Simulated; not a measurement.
## V_B in BP (F-43m): charge-transition levels and formation energies

Aim: at which Fermi levels does V_B in BP (F-43m) change its charge? The model is a cell of 54 host atoms with 1 B taken out.

Calculated with an electronic-structure code; place-levels on r2SCAN runs: charge-transition levels and formation energies with image-charge correction and potential alignment at the atomic sites; PAW set soft_1.

## 1. Set-up

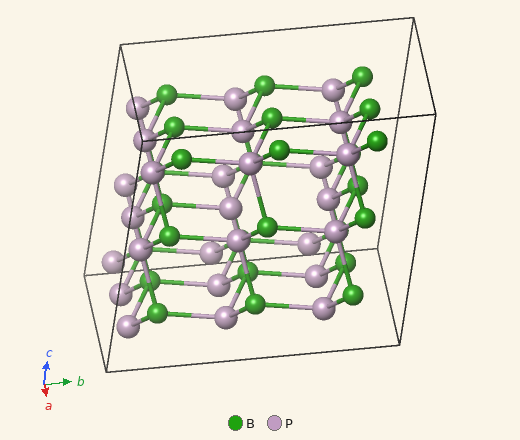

The cell as given, slightly off an axis (boron green, phosphorus pink).

The cell holds 53 atoms: 26 B and 27 P. Cell: a = 9.479 Å, b = 9.479 Å, c = 9.479 Å, α = 60.0°, β = 60.0°, γ = 60.0°. It derives from BP (space group F-43m). Nearest the centre at fractional (0.667, 0.333, 0.667): P22 at 1.93 Å, P40 at 1.93 Å, P28 at 1.93 Å, P24 at 1.93 Å, B41 at 3.16 Å, B37 at 3.16 Å, B35 at 3.16 Å, B43 at 3.16 Å.

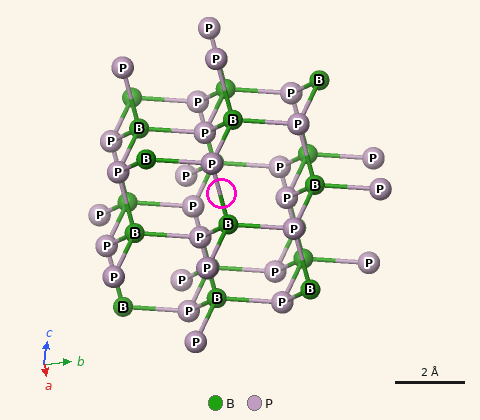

The atoms within 5 Å of the centre. A ring marks the centre wherever it is empty.

As a file:

```xyz
53
Lattice="0.0000 6.7025 6.7025 6.7025 0.0000 6.7025 6.7025 6.7025 0.0000" Properties=species:S:1:pos:R:3 pbc="T T T"
B     0.0000    0.0000    0.0000
P     3.3512    3.3512    3.3512
B     2.2342    2.2342    0.0000
P     5.5854    5.5854    3.3512
B     4.4683    4.4683    0.0000
P     7.8196    7.8196    3.3512
B     2.2342    0.0000    2.2342
P     5.5854    3.3512    5.5854
B     4.4683    2.2342    2.2342
P     7.8196    5.5854    5.5854
B     6.7025    4.4683    2.2342
P    10.0537    7.8196    5.5854
B     4.4683    0.0000    4.4683
P     7.8196    3.3512    7.8196
B     6.7025    2.2342    4.4683
P    10.0537    5.5854    7.8196
B     8.9367    4.4683    4.4683
P    12.2879    7.8196    7.8196
B     0.0000    2.2342    2.2342
P     3.3512    5.5854    5.5854
B     2.2342    4.4683    2.2342
P     5.5854    7.8196    5.5854
B     4.4683    6.7025    2.2342
P     7.8196   10.0537    5.5854
B     2.2342    2.2342    4.4683
P     5.5854    5.5854    7.8196
B     4.4683    4.4683    4.4683
P     7.8196    7.8196    7.8196
B     6.7025    6.7025    4.4683
P    10.0537   10.0537    7.8196
B     4.4683    2.2342    6.7025
P     7.8196    5.5854   10.0537
B     6.7025    4.4683    6.7025
P    10.0537    7.8196   10.0537
B     8.9367    6.7025    6.7025
P    12.2879   10.0537   10.0537
B     0.0000    4.4683    4.4683
P     3.3512    7.8196    7.8196
B     2.2342    6.7025    4.4683
P     5.5854   10.0537    7.8196
B     4.4683    8.9367    4.4683
P     7.8196   12.2879    7.8196
B     2.2342    4.4683    6.7025
P     5.5854    7.8196   10.0537
B     4.4683    6.7025    6.7025
P     7.8196   10.0537   10.0537
P    10.0537   12.2879   10.0537
B     4.4683    4.4683    8.9367
P     7.8196    7.8196   12.2879
B     6.7025    6.7025    8.9367
P    10.0537   10.0537   12.2879
B     8.9367    8.9367    8.9367
P    12.2879   12.2879   12.2879
```

The host's dielectric constants go in as inputs: 9.31 for the electrons alone, 9.42 with the ions, computed on the host (DFPT, PBEsol, on the r2SCAN cell), and a cell off the functional's own equilibrium shifts the ionic part.

The relaxed host is scaled by −1.5 % along all axes; the dielectric constants are those of the unstrained host.

The cell's shortest repeat is 9.5 Å.

## 2. The runs of each charge state

Levels follow from differences of total energies between charge states, each relaxed by itself.

Each atom starts 0.05 Å or so off its site in a random direction: a symmetric start keeps its symmetry, and would miss off-centre moves and Jahn–Teller distortions. Forces are taken on a 2×2×2 shifted mesh. The cell holds 3 electrons more than the neutral one, with a uniform background that keeps it neutral on the whole.

The sampling was tested on the host first: at the k-points planned (1x1x1 shifted 0.25 0.25 0.25) its energy lies 0.158 eV an atom from the dense-mesh value, so the final energies take a denser sampling.

One state's input; the others differ in charge, spin, start and seed, and in occupations where the table says so.

File qm3.relax/input.yaml:

```yaml
crystal:
  lattice:
    - [0.0, 2.23416263, 2.23416263]
    - [2.23416263, 0.0, 2.23416263]
    - [2.23416263, 2.23416263, 0.0]
  atoms:
    - { symbol: B, position: [0.0, 0.0, 0.0] }
    - { symbol: P, position: [0.75, 0.75, 0.75] }
  supercell: [3, 3, 3]
  defects: [{ vacancy: 46 }]
total_charge: -3
basis:
  ecutwfc: 500
  xc_grid: 2
hamiltonian:
  xc: r2scan
  pseudopotentials: { kind: paw, paw: { folder: soft_1 } }
kpoints:
  mp_grid: { grid: [2, 2, 2], shift: [0.5, 0.5, 0.5] }
scf:
  occupations: { method: fixed }
  max_iter: 80
output:
  forces: true
  charged_corrections: { epsilon: 9.31, static_epsilon: 9.42 }
relax:
  f_tol: 0.02
  max_steps: 80
  random_displacement: { amplitude: 0.05, seed: 8796 }
checkpoint:
  write: "../qm3.relax.run"
  compress: false
  write_wavefunctions: true
  write_every: 100000
```

The run is started by

```console
$ dft run input.yaml --threads 8 --pin off --max-ram 15073MiB --backend cpu --events-out ev --progress --plain --runs-dir out
```

The run of this state that the levels use, under r2SCAN:

File qm3.point/input.yaml:

```yaml
crystal:
  checkpoint: "../qm3.relax.run"
  host: checkpoint
total_charge: -3
basis:
  ecutwfc: 500
  xc_grid: 2
hamiltonian:
  xc: r2scan
  pseudopotentials: { kind: paw, paw: { folder: soft_1 } }
kpoints:
  mp_grid: { grid: [2, 2, 2], shift: [0.5, 0.5, 0.5] }
scf:
  occupations: { method: fixed }
  max_iter: 80
output:
  forces: true
  eigenvalues: true
  charged_corrections:
    epsilon: 9.31
    static_epsilon: 9.42
    defect_position: [0.666667, 0.333333, 0.666667]
  eigenstates: { localisation: true }
  populations: true
checkpoint:
  read: "../qm3.relax.run"
  write: "../qm3.point.run"
  compress: false
  write_wavefunctions: false
  write_every: 100000
```

Relaxations under r2SCAN at a 2×2×2 shifted mesh; times on 8 threads of Intel Xeon Platinum 8375C at 2.90GHz (Ice Lake), shared host:

```tsv
charge	moment (μB)	occupations	outcome	steps	largest displacement against the far atoms (Å)	time
−3	0	fixed	converged	5	0.14	52 s
−2	1	fixed	converged	11	0.10	5.4 min
−1	0	fixed	converged	7	0.10	86 s
0	1	fixed	converged	10	0.03	4.4 min
+1	0	fixed	converged	6	0.07	70 s
0	3	fixed	converged	5	0.01	2.2 min
−3	2	fixed	converged	6	0.10	3.7 min
−2	3	fixed	converged	10	0.05	3.9 min
−1	2	fixed	converged	5	0.04	2.4 min
+1	2	fixed	converged	6	0.03	2.9 min
```

Single points under r2SCAN at a 2×2×2 shifted mesh; times on 8 threads of Intel Xeon Platinum 8375C at 2.90GHz (Ice Lake), shared host:

```tsv
charge	moment (μB)	occupations	outcome	time
−3	0	fixed	converged	10 s
−2	1	fixed	converged	25 s
−1	0	fixed	converged	13 s
0	1	fixed	converged	24 s
+1	0	fixed	converged	13 s
0	3	fixed	converged	24 s
−3	2	fixed	converged	24 s
−2	3	fixed	converged	25 s
−1	2	fixed	converged	24 s
+1	2	fixed	converged	26 s
```

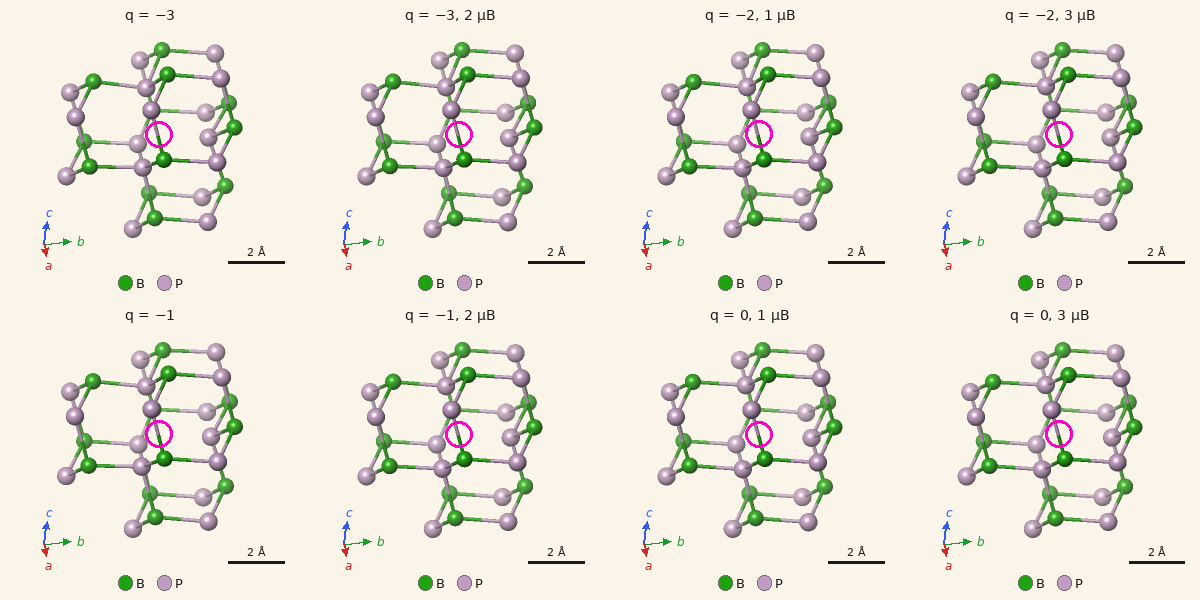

The structures near the centre after relaxation with r2SCAN, by charge. A ring marks the centre wherever it is empty.

Distances (Å) from the ideal centre to the nearest atoms after relaxation with r2SCAN:

```tsv
charge	moment (μB)	1.	2.	3.	4.	5.	6.
−3	0	P 1.79	P 1.82	P 1.82	P 1.82	B 3.13	B 3.13
−3	2	P 1.84	P 1.84	P 1.85	P 1.85	B 3.12	B 3.13
−2	1	P 1.84	P 1.85	P 1.85	P 1.85	B 3.12	B 3.12
−2	3	P 1.88	P 1.89	P 1.89	P 1.91	B 3.14	B 3.14
−1	0	P 1.87	P 1.87	P 1.88	P 1.88	B 3.10	B 3.10
−1	2	P 1.89	P 1.89	P 1.90	P 1.90	B 3.14	B 3.14
0	1	P 1.92	P 1.92	P 1.93	P 1.94	B 3.13	B 3.13
0	3	P 1.93	P 1.93	P 1.94	P 1.94	B 3.15	B 3.15
+1	0	P 1.96	P 1.96	P 1.96	P 2.01	B 3.14	B 3.14
+1	2	P 1.95	P 1.96	P 1.97	P 1.97	B 3.13	B 3.13
```

## 3. place-levels, r2SCAN

A charged cell interacts with its images and the background, and its potential has another zero than the host's. place-levels removes the first by a point-charge model, screened by the static dielectric constant since the ions have relaxed around the charge, and the second by comparing potentials at atoms far from the defect.

The host is a run of the defect-free crystal in the same cutoffs, grids and k-points, so that basis and sampling errors cancel in part in the differences. The host is run in a cell of 2 atoms on a matching mesh. Its band edges are searched through the zone by a band path, so the gap is smaller than, or equal to, that on the mesh. Chemical potentials are energies per atom of B (alpha-rhombohedral (B12)), run with the same functional and cutoff.

File levels.point.yaml:

```yaml
host:
  run: host.point.run
states: [qm3.point.run, qm2_M1.point.run, qm1.point.run, q0_M1.point.run, qp1.point.run, q0_M3.point.run, qm3_M2.point.run, qm2_M3.point.run, qm1_M2.point.run, qp1_M2.point.run]
geometry_from:
  qm3.point.run: qm3.relax.run
  qm2_M1.point.run: qm2_M1.relax.run
  qm1.point.run: qm1.relax.run
  q0_M1.point.run: q0_M1.relax.run
  qp1.point.run: qp1.relax.run
  q0_M3.point.run: q0_M3.relax.run
  qm3_M2.point.run: qm3_M2.relax.run
  qm2_M3.point.run: qm2_M3.relax.run
  qm1_M2.point.run: qm1_M2.relax.run
  qp1_M2.point.run: qp1_M2.relax.run
  host.point.run: host.relax.run
chemical_potentials:
  B:
    energy: -156.554104
    dataset: <sha256 of the dataset>
epsilon: 9.31
static_epsilon: 9.42
vertical:
  - { from: qm3.point.run, to: qm3.point_neutral.run }
  - { from: qm2_M1.point.run, to: qm2_M1.point_neutral.run }
  - { from: qm1.point.run, to: qm1.point_neutral.run }
  - { from: qp1.point.run, to: qp1.point_neutral.run }
  - { from: qm3_M2.point.run, to: qm3_M2.point_neutral.run }
  - { from: qm2_M3.point.run, to: qm2_M3.point_neutral.run }
  - { from: qm1_M2.point.run, to: qm1_M2.point_neutral.run }
  - { from: qp1_M2.point.run, to: qp1_M2.point_neutral.run }
```

The run is started by

```console
$ dft place-levels levels.point.yaml -- --threads 8 --pin off --max-ram 15073MiB
```

Numbers of over 12 decimals in the logs are rounded to 6 here.

Output:

```text
[... repeated set-up lines and file paths are left out, and long positions are rounded to six places ...]
(+1/0) 0.209 eV above the valence edge, 1.131 eV under the conduction edge
(0/-1) 0.693 eV above the valence edge, 0.647 eV under the conduction edge
(-1/-2) 1.389 eV above the valence edge (+1.459 eV without the band-filling correction), in the conduction band; not on the lower envelope
(-2/-3) 1.351 eV above the valence edge (+2.027 eV without the band-filling correction), in the conduction band; not on the lower envelope
[...]
of vertical[5].to (qm2_M3.point_neutral.run): band_overlap_at_count; stability_check_not_made
  of vertical[6].from (qm1_M2.point.run): stability_check_not_made; [...]
  of vertical[6].to (qm1_M2.point_neutral.run): band_overlap_at_count; stability_check_not_made
  of vertical[7].from (qp1_M2.point.run): its moments are held at its close (magnetization.spin_locking), by a field of 0.152 eV a Bohr magneton, and its energy and levels are of the state that this holds: a run that lets them go can end lower; [...]
  of vertical[7].to (qp1_M2.point_neutral.run): it set out from the moments of a save, which an earlier run chose (saved_moments_taken); band_overlap_at_count; stability_check_not_made
```

The job ended after 1.5 s (8 threads of Intel Xeon Platinum 8375C at 2.90GHz (Ice Lake), shared host).

Levels between the charges placed, in eV above the valence top:

```tsv
	gap (eV)	(+1/0)	(0/−1)	(−1/−2)	(−2/−3)
r2SCAN	1.34	0.21	0.69	1.39	1.35
```

Corrections by state:

```tsv
charge	moment (μB)	image terms and alignment (eV)	band filling (eV)	ε used	over the lowest of its charge, as the program ranks them, band filling apart (eV)
+1	0.0	-0.076	-	9.42	0.000
0	1.0	0.000	-	-	0.000
−1	2.0	0.442	-	9.42	0.000
−2	1.0	1.301	-0.070	9.42	0.000
−3	0.0	2.578	-0.746	9.42	0.000
+1	2.0	-0.066	-	9.42	0.499
0	3.0	0.000	-	-	0.369
−1	0.0	0.449	-	9.42	0.151
−2	3.0	1.228	-	9.42	0.850
−3	2.0	2.463	-	9.42	0.628
```

The charged structures listed were also run neutral, and place-levels reads from each pair, by the potential or the spins, how wide the charge is by which they differ; that can be the carrier of either run.

```tsv
charge	rms radius (Å)	spread where it is widest against the cell (Å)	wide from (Å)	reading
+1	2.2	1.36	1.34	wide
−1	2.8	1.76	1.34	wide
−2	2.3	1.39	1.34	wide
−3	2.5	1.46	1.34	wide
```

The neutral runs of these pairs need not share the spin of the lowest neutral state, and very wide values only mean spread over the cell.

From the program's caveats on the states, each cut to its opening words:

- charge +1, −2 (1 μB), +1 (2 μB), −1: it parts from the run at its places by a charge that spreads by about 1.4 Å along one vector (1.3 Å or more is wide), by its potential at epsilon 9.31, taken [...]
- charge +1: its alignment with the host at atomic sites is doubtful: the mean over the far sites moves by -0.1999 eV from their farther parts to their nearer, more than [...]
- charge 0 (1 μB): its alignment with the host at atomic sites is doubtful: the mean over the far sites moves by -0.0592 eV from their farther parts to their nearer, more than [...]
- charge 0 (1 μB), −2 (1 μB), +1 (2 μB), −1, −3 (2 μB): filled levels lie above empty ones at the fixed electron count
- charge 0 (1 μB), −1 (2 μB), −2 (1 μB), +1 (2 μB), 0 (3 μB), −2 (3 μB), −3 (2 μB): flagged: stability check not made
- charge −1 (2 μB), −3 (2 μB): it parts from the run at its places by a charge that spreads by about 1.8 Å along one vector (1.3 Å or more is wide), by its potential at epsilon 9.31, taken [...]
- charge −1 (2 μB): its alignment with the host at atomic sites is doubtful: the mean over the far sites moves by +0.0644 eV from their farther parts to their nearer, more than [...]
- charge −2 (1 μB): a band-filling correction moves a carrier to the host's band edge, which changes its energy by -0.070 eV
- charge −2 (1 μB): its alignment with the host at atomic sites is doubtful: the mean over the far sites moves by +0.1788 eV from their farther parts to their nearer, more than [...]
- charge −3: it parts from the run at its places by a charge that spreads by about 1.5 Å along one vector (1.3 Å or more is wide), by its potential at epsilon 9.31, taken [...]
- charge −3: a band-filling correction moves a carrier to the host's band edge, which changes its energy by -0.746 eV
- charge −3: its alignment with the host at atomic sites is doubtful: the mean over the far sites moves by +0.2812 eV from their farther parts to their nearer, more than [...]
- charge +1 (2 μB): its alignment with the host at atomic sites is doubtful: the mean over the far sites moves by -0.1554 eV from their farther parts to their nearer, more than [...]
- charge +1 (2 μB): its moments are held at its close (magnetization.spin_locking), by a field of 0.152 eV a Bohr magneton, and its energy and levels are of the state that this [...]

The host's formation energy from the elements is -0.471 eV per atom at this strain; it sets how far the chemical potentials can move.

Limit set by the element alone; other compounds of these elements are not counted. Chemical potentials from the elements' reference states: B 0.00 eV, P -0.94 eV. Formation energy by charge state (B-rich; gap 1.34 eV):

```tsv
charge	at valence top (eV)	at conduction bottom (eV)	correction included (eV)
+1	3.88	5.22	-0.08
0	4.09	4.09	0.00
−1	4.79	3.45	0.44
−2	6.18	3.49	1.23
−3	7.53	3.50	1.83
```

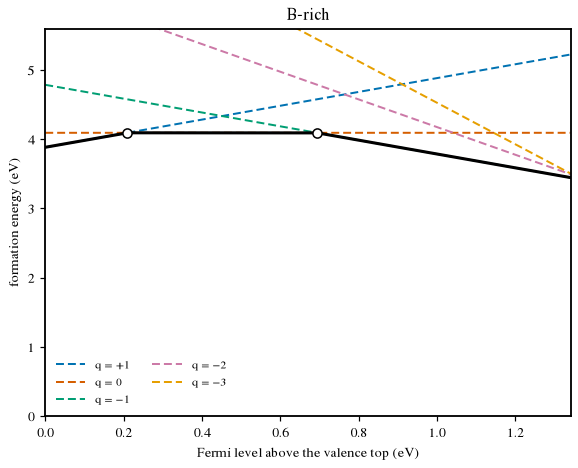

Formation energy against Fermi level; the thick line follows the lowest charge state and circles mark the transition levels.

Limit set by the element alone; other compounds of these elements are not counted. Chemical potentials from the elements' reference states: P 0.00 eV, B -0.94 eV. Formation energy by charge state (P-rich; gap 1.34 eV):

```tsv
charge	at valence top (eV)	at conduction bottom (eV)	correction included (eV)
+1	2.94	4.28	-0.08
0	3.15	3.15	0.00
−1	3.84	2.50	0.44
−2	5.23	2.55	1.23
−3	6.58	2.56	1.83
```

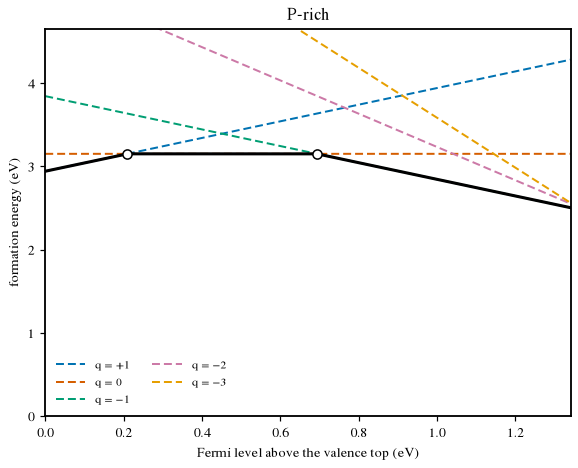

Formation energy against Fermi level; the thick line follows the lowest charge state and circles mark the transition levels.

Charge transition levels, in eV, zero at the valence-band top of the host:

```tsv
	conduction bottom	valence top
V_B	1.34	0.00
```

```tsv
	level	energy (eV)
V_B	(+1/0)	0.21
V_B	(0/−1)	0.69
V_B	(−1/−3)	1.37
```

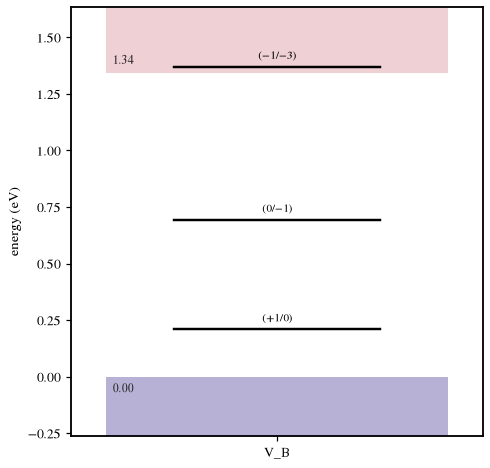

Charge transition levels. Shaded: valence and conduction bands.

## 4. What came out

* gap of the host: 1.34 eV (r2SCAN)
* level (plus 1/0): 0.21 eV above the valence top
* level (0/minus 1): 0.69 eV above the valence top
* level (minus 1/minus 2): 1.39 eV above the valence top, past the conduction bottom, not a change between lowest states (1.46 eV above the valence top without the band-filling term)
* level (minus 2/minus 3): 1.35 eV above the valence top, past the conduction bottom, not a change between lowest states (2.03 eV above the valence top without the band-filling term)
* lowest of the charges placed, just above the valence top (0.02 eV): +1
* lowest of the charges placed, just below the conduction bottom (0.02 eV): −1
* lowest formation energy at mid-gap of the charges run, B-rich: 4.09 eV
* lowest formation energy at mid-gap of the charges run, P-rich: 3.15 eV

In words: Of the charges placed (−3, −2, −1, 0 and +1), the lowest changes at 0.21 eV (+1/0) and 0.69 eV (0/−1) above the valence top, in a gap of 1.34 eV. Charges above +1 were not placed, so these runs say nothing of levels that involve them. States placed: +1 at 0 μB and 2 μB; 0 at 1 μB and 3 μB; −1 at 2 μB and 0 μB; −2 at 1 μB and 3 μB; −3 at 0 μB and 2 μB. Other spin states or structures, where not listed, weren't placed. The program finds carriers beyond a band edge of the host and adds a band-filling term at charge −3 (-0.75 eV) and −2 (-0.07 eV); steps to such a charge show no bound level, and a defect level inside a band would be read the same way. Corrections reach 2.6 eV, so the cell is small for these charges and their levels are rough. The program doubts the alignment of potentials for at least one state, a sign that the cell is small. Keep in mind: r2SCAN makes the gap too small and tends to spread out bound carriers.

[Logs are printed without paths, hosts, clocks, repeated set-up lines and the standing remarks that a program may print on its own settings, such as how far it seeks lower states.]

[Hosts, paths, dates, database ids (printed as entryN), source tags and the programs' standing remarks are cut or masked in the printed files.]

[Where a table of states has a column of steps, it counts the stored structures, which are thinned; the runs took as many ionic steps or more.]

[A defect's name tells the site on which it was built; relaxed atoms can leave that site.]

[For some hosts the program warned that the k-mesh of the response run may be too coarse for force constants and the static dielectric constant; such warnings are not shown here.]
